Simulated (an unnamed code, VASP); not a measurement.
# LiMoO2: VASP beside the unnamed code, part 2 of 2

One calculation is typed for both programs; each brings its own data sets and cutoff. How far apart do they land?

VASP 6.6.1 and the unnamed code.

So far. Step 2 (VASP: single point, LDA): The run ends at a pressure of -8.78 GPa, with forces up to 0.36 eV/Å.

## 3. The unnamed code: single point, LDA

Level of this step: the unnamed code beside VASP: Kohn-Sham DFT, plane waves, LDA (unnamed code).

The unnamed code runs on its default PAW (the set named soft_2) files.

The same cell, functional (in two slightly different forms), mesh and smearing now go to the unnamed code, which takes its cutoff from its data sets.

Contents of input.yaml:

```yaml
crystal:
  lattice:
    - [5.5385403152, 0.0, 0.0]
    - [2.7692701576, -4.796516613, 0.0]
    - [2.7692701576, 1.598838871, -5.349834149]
  atoms:
    - { symbol: Mo, position: [0.0, 0.5, 0.0] }
    - { symbol: Mo, position: [0.0, 0.0, 0.0] }
    - { symbol: Mo, position: [0.5, 0.5, 0.0] }
    - { symbol: Mo, position: [0.5, 0.0, 0.0] }
    - { symbol: O, position: [0.50721358, 0.74639321, 0.73917963] }
    - { symbol: O, position: [0.50721358, 0.24639321, 0.73917963] }
    - { symbol: O, position: [0.00721358, 0.74639321, 0.73917963] }
    - { symbol: O, position: [0.00721358, 0.24639321, 0.73917963] }
    - { symbol: O, position: [0.49278642, 0.25360679, 0.26082037] }
    - { symbol: O, position: [0.49278642, 0.75360679, 0.26082037] }
    - { symbol: O, position: [0.99278642, 0.25360679, 0.26082037] }
    - { symbol: O, position: [0.99278642, 0.75360679, 0.26082037] }
    - { symbol: Li, position: [0.0, 0.0, 0.5] }
    - { symbol: Li, position: [0.0, 0.5, 0.5] }
    - { symbol: Li, position: [0.5, 0.0, 0.5] }
    - { symbol: Li, position: [0.5, 0.5, 0.5] }
hamiltonian:
  xc: lda
  pseudopotentials: { kind: paw }
kpoints:
  mp_grid: { grid: [3, 3, 2] }
scf:
  occupations: { method: gaussian, width: 0.05 }
  n_extra_bands: 8
output:
  forces: true
  stress: true
  eigenvalues: true
  write_density: true
  write_potential: true
  elf: true
  volumetric_format: npy
```

Command:

```
dft run input.yaml --threads 4 --pin off --max-ram 9216MiB --backend cpu --events-out ev --progress --plain --runs-dir out
```

Numbers of over 12 decimals in the logs are rounded to 6 here.

The program printed:

```text
Warning: crystal.symmetry: narrowed to the stabiliser of the k-point mesh — unitary ops 48 → 16; excluded 32 operations that carry a point of the 3×3×2 mesh (shift [0, 0, 0]) off the mesh (the run samples exactly the mesh kpoints.mp_grid names, as under crystal.symmetry.detect: false, and its converged state has the mesh's symmetry, not the crystal's; ε∞, the Born charges and the force constants of a linear response (`dielectric:` by the response, `phonons.method: dfpt`) are averaged over those of the crystal's operations that the state keeps within a tolerance, where `mesh_tensors`, `unaveraged_element` or `gamma_mean_max_change_ev_ang2` stands beside them; [rest of the remark cut]
scf.n_extra_bands = 8 over 58 filled bands (N_el = 116.0): the run solves 66 bands
Engine: dft, x86_64-unknown-linux-gnu
Pseudopotentials: kind: paw
Pseudopotential: Mo, paw, valence charge 14, recommended cutoff 420 eV (normal), Mo.paw
Pseudopotential: O, paw, valence charge 6, recommended cutoff 420 eV (normal), O.paw
Pseudopotential: Li, paw, valence charge 3, recommended cutoff 420 eV (normal), Li.paw
Functional definition: SPW92
  exchange = slater_x
  correlation = pw_c
Crystal: 16 atoms, lattice volume = 142.122 Å³
Basis set: ecut = 420 eV, 2819 PW (Γ)
Bands: 66, of which v1, the nominal top of the filled ones, is band 58 counted from 1 (57 counted from 0)
Symmetry: 16 space group operations
k-points: 8 of 18
Non-local potential: Mo, projectors of the file, l = 0: 3, l = 1: 2, l = 2: 2, l = 3: 1
Non-local potential: O, projectors of the file, l = 0: 2, l = 1: 2, l = 2: 1
Non-local potential: Li, projectors of the file, l = 0: 3, l = 1: 2, l = 2: 1
PAW form: soft (Blöchl's): semilocal exchange-correlation on the pseudo side does not see the compensation charge
PAW frozen core: Mo, regenerated for the run's functional, and the local potential with it (the file was generated under x = pbe(κ = 0.804, μ = 0.219515), c = pbe(β = 0.066725))
PAW frozen core: O, regenerated for the run's functional, and the local potential with it (the file was generated under x = pbe(κ = 0.804, μ = 0.219515), c = pbe(β = 0.066725))
PAW one-centre angular grid: Mo, 590 points (default); XC on 64 Gauss nodes
PAW one-centre angular grid: O, 110 points (default); XC on 64 Gauss nodes
PAW one-centre angular grid: Li, 110 points (default); XC on 64 Gauss nodes
Initial density: superposition of atomic densities (neutral atoms: chi_scale 0, normalization atom), corrected by the library's trained network
Initial wavefunctions: pseudopotential atomic-orbital guess
Functional: x = slater, c = lda
SCF iter   1: F=—  HF=-24632.038463 eV  |F-HF|=—  |Δ(HF+E_count)|=         —  Δρ=1.48e-2  dr2=3.94e-1  ethr=1.77e-3  ⟨swp⟩=6.0  Hψ=1902  notcnv=0
preconditioner: auto → Kerker (q_TF=auto, 2.637 Å⁻¹)  [metal: Δε(μ)=0.012 eV  Ē_g=9.819 eV  σ=0.050 eV  W_gap=0.14  n_scr=46 (ndim 8)  ℏωp=27.2 eV  f_vac=0.000  D(μ)=12.28/eV (n_scr^D=144)]
SCF iter   2: F=—  HF=-24631.954968 eV  |F-HF|=—  |Δ(HF+E_count)|=   8.35e-2  Δρ=7.80e-3  dr2=1.89e-1  ethr=3.39e-4  ⟨swp⟩=2.0  Hψ=664  notcnv=0  defer=20
SCF iter   3: F=—  HF=-24631.905649 eV  |F-HF|=—  |Δ(HF+E_count)|=   4.93e-2  Δρ=2.16e-3  dr2=3.02e-2  ethr=1.63e-4  ⟨swp⟩=2.0  Hψ=782  notcnv=0  defer=20
SCF iter   4: F=—  HF=-24631.896959 eV  |F-HF|=—  |Δ(HF+E_count)|=   8.69e-3  Δρ=1.08e-3  dr2=3.42e-3  ethr=2.60e-5  ⟨swp⟩=2.0  Hψ=743  notcnv=0  defer=20
SCF iter   5: F=—  HF=-24631.896155 eV  |F-HF|=—  |Δ(HF+E_count)|=   8.03e-4  Δρ=3.09e-4  dr2=1.54e-4  ethr=2.95e-6  ⟨swp⟩=2.0  Hψ=711  notcnv=0  defer=20
SCF iter   6: F=—  HF=-24631.896109 eV  |F-HF|=—  |Δ(HF+E_count)|=   4.61e-5  Δρ=7.00e-5  dr2=7.24e-6  ethr=1.32e-7  ⟨swp⟩=2.0  Hψ=933  notcnv=0  defer=20
SCF iter   7: F=—  HF=-24631.896211 eV  |F-HF|=—  |Δ(HF+E_count)|=   1.01e-4  Δρ=1.38e-5  dr2=2.11e-7  ethr=6.24e-9  ⟨swp⟩=2.0  Hψ=731  notcnv=0  defer=20
SCF iter   8: F=-24631.896211 eV  HF=-24631.896211 eV  |F-HF|=1.32e-9  |Δ(HF+E_count)|=   1.04e-8  Δρ=2.42e-6  dr2=5.60e-9  ethr=8.62e-11  ⟨swp⟩=11.8  Hψ=3377  notcnv=0
SCF 1 converged in 8 iterations: F = -24631.896211 eV  dr2 = 5.60e-9
  greatest PAW one-centre occupation: 1.000 electrons in one spin orbital (limit 2), on the Li atom at site 15 (counted from 0), in its partial waves of l = 0
SCF converged after 8 iterations
Free energy (F): -24631.896211 eV
Harris-Foulkes:  -24631.896211 eV  (|F-HF|=1.32e-9)
Internal energy: -24631.880017 eV  (E = F + TS)
E sigma→0 (E₀):  -24631.888114 eV
Entropy (-TS):   -0.016194 eV (-1.012 meV/atom)
Fermi energy:    14.067555 eV
--- Per-component energies (eV) ---
  E_band       = -687.262136
  E_kinetic    = 3261.027619
  E_local      = -7275.965284  (includes V_loc(G=0)·N_el)
  E_nonlocal   = 857.197730
  E_hartree    = 2560.997448
  E_xc         = -1358.210007
  E_vxc        = -1723.882627  (∫ρ·V_xc dr)
  E_paw        = -13607.367280  (= ΣΔE_a)
  E_vpaw       = -927.655250  (= ΣTr[D̂ρ^β])
  E_aug_tail   = 0.020115  (compensation charges beyond the density's cutoff)
  E_ewald      = -9072.246995
  E_core_change = 2.666637  (= ΣΔE_core)
  E_smearing   = -0.016194  (= −TS)
  E_closure    = -0.000000  (closes the sum)
  Σ components = -24631.896211   (vs F -24631.896211, Δ=0.00e0)
--- Forces (eV/Å), atoms counted from 1 ---
  atom   1  Mo     0.00000000    -0.00000000     0.00000000
  atom   2  Mo     0.00000000     0.00000000     0.00000000
  atom   3  Mo     0.00000000    -0.00000000     0.00000000
  atom   4  Mo     0.00000000    -0.00000000     0.00000000
  atom   5  O      0.00224698     0.00129729    -0.43163641
  atom   6  O      0.00224698     0.00129729    -0.43163641
  atom   7  O      0.00224698     0.00129729    -0.43163641
  atom   8  O      0.00224698     0.00129729    -0.43163641
  atom   9  O     -0.00224698    -0.00129729     0.43163641
  atom  10  O     -0.00224698    -0.00129729     0.43163641
  atom  11  O     -0.00224698    -0.00129729     0.43163641
  atom  12  O     -0.00224698    -0.00129729     0.43163641
  atom  13  Li     0.00000000    -0.00000000     0.00000000
  atom  14  Li     0.00000000     0.00000000    -0.00000000
  atom  15  Li    -0.00000000    -0.00000000     0.00000000
  atom  16  Li    -0.00000000    -0.00000000    -0.00000000
  max |Σ_I F_I| component: 1.11e-16 eV/Å
--- Stress (GPa, compression-positive) ---
      -10.047843      -0.066804       0.019635
       -0.066804      -9.970705       0.011337
        0.019635       0.011336      -9.436231
  P = ⅓ Tr σ = -9.8183 GPa (-98.183 kbar)
--- Band table (eV; the first three rows and the last of 8) ---
  k-point 0: bands = [... 54 lower, 11.0399, 12.0952, 13.4064, 13.4072, 16.6578, 16.6581, 16.7001, 16.7001, ... 4 higher]
  k-point 1: bands = [... 54 lower, 11.0741, 12.7875, 13.4423, 13.4431, 16.6364, 16.6368, 16.6622, 16.6622, ... 4 higher]
  k-point 2: bands = [... 54 lower, 12.1994, 12.3426, 13.2890, 14.0712, 14.5890, 14.5894, 14.8995, 15.6103, ... 4 higher]
  k-point 7: bands = [... 54 lower, 12.7581, 12.9289, 12.9900, 12.9900, 13.9538, 13.9938, 15.5501, 15.7473, ... 4 higher]
```

Elapsed: 1.1 s, on 4 threads of Intel Xeon 6975P-C (Granite Rapids), shared host; peak memory 0.62 GiB; 3.4 s of CPU time.

The run ends at a pressure of -9.82 GPa, with forces up to 0.43 eV/Å.

## 4. Comparison

Known differences besides the PAW data sets themselves: the two LDA forms differ slightly; the cutoff is 420 eV in the unnamed code and 500 eV in VASP; the unnamed code makes its cores anew for this functional, VASP keeps those of its PBE data sets. Total energies have different zeros and are not compared.

The two programs side by side:

| quantity | unnamed code | VASP | difference |
| --- | --- | --- | --- |
| pressure (GPa) | -9.82 | -8.78 | -1.04 |

Forces on 10 of the 16 atoms, picked by the larger force of the two programs (eV/Å; atoms numbered as in POSCAR):

| atom | unnamed code x, y, z | VASP x, y, z |
| --- | --- | --- |
| Mo1 | 0.000, 0.000, 0.000 | 0.000, 0.000, 0.000 |
| Mo3 | 0.000, 0.000, 0.000 | 0.000, 0.000, 0.000 |
| O5 | 0.002, 0.001, -0.432 | 0.000, 0.000, -0.359 |
| O6 | 0.002, 0.001, -0.432 | 0.000, 0.000, -0.359 |
| O7 | 0.002, 0.001, -0.432 | 0.000, 0.000, -0.359 |
| O8 | 0.002, 0.001, -0.432 | 0.000, 0.000, -0.359 |
| O9 | -0.002, -0.001, 0.432 | 0.000, 0.000, 0.359 |
| O10 | -0.002, -0.001, 0.432 | 0.000, 0.000, 0.359 |
| O11 | -0.002, -0.001, 0.432 | 0.000, 0.000, 0.359 |
| O12 | -0.002, -0.001, 0.432 | 0.000, 0.000, 0.359 |

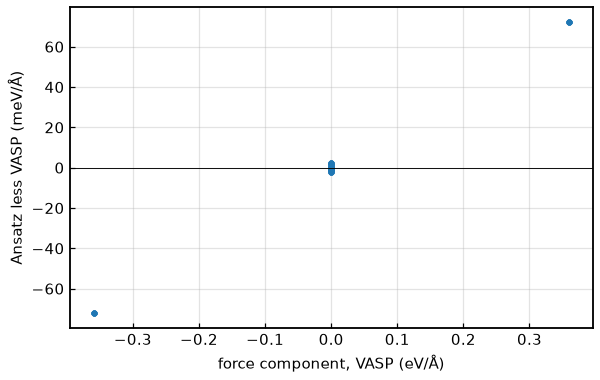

Difference of the force components against their size.

The forces differ by 30 meV/Å r.m.s., which is 20.1 % of the r.m.s. force of 0.15 eV/Å (both taken over all components). The unnamed code's pressure holds a Pulay correction of 0.90 GPa; VASP's holds none.

## 5. Looking for the cause

The difference is large enough to ask for its cause, so further runs change the set-up of one program at a time, as the table lists.

| run | r.m.s. force difference (meV/Å) |
| --- | --- |
| as above | 30 |
| cores kept as stored, as VASP does, whose cores stay as stored | 25 |
| unnamed code's larger PAW set (cutoff 900 eV) | 29 |
| norm-conserving potentials (cutoff 1143 eV) | 39 |

Wall times of the further runs, in the table's order: the unnamed code 0.81 s, the unnamed code 3 s and the unnamed code 3.7 s, on 4 threads of Intel Xeon 6975P-C (Granite Rapids), shared host.

## 6. Summary of results

```json
{"r.m.s. force difference (single point, LDA)": "30 meV/Å", "difference in pressure (single point, LDA)": "-1.0 GPa"}
```

In words: The r.m.s. force difference is 30 meV/Å (single point, LDA), beyond the 12 meV/Å picked in this series as the mark of a large difference. Also far apart in the single point, LDA pair: the difference in pressure, -1.0 GPa. For single point, LDA: no further run halves the r.m.s. force difference; only the unnamed code's side was varied. Differences of this kind measure data sets and numerical settings, not the functional's error against experiment.

[Lines on the potential files, build, host, timing and source positions are cut from VASP's logs without a mark.]

[Logs are printed without paths, hosts, clocks, repeated set-up lines and the standing remarks that a program may print on its own settings, such as how far it seeks lower states.]

[Hosts, paths, dates, database ids (printed as entryN), source tags and the programs' standing remarks are cut or masked in the printed files.]
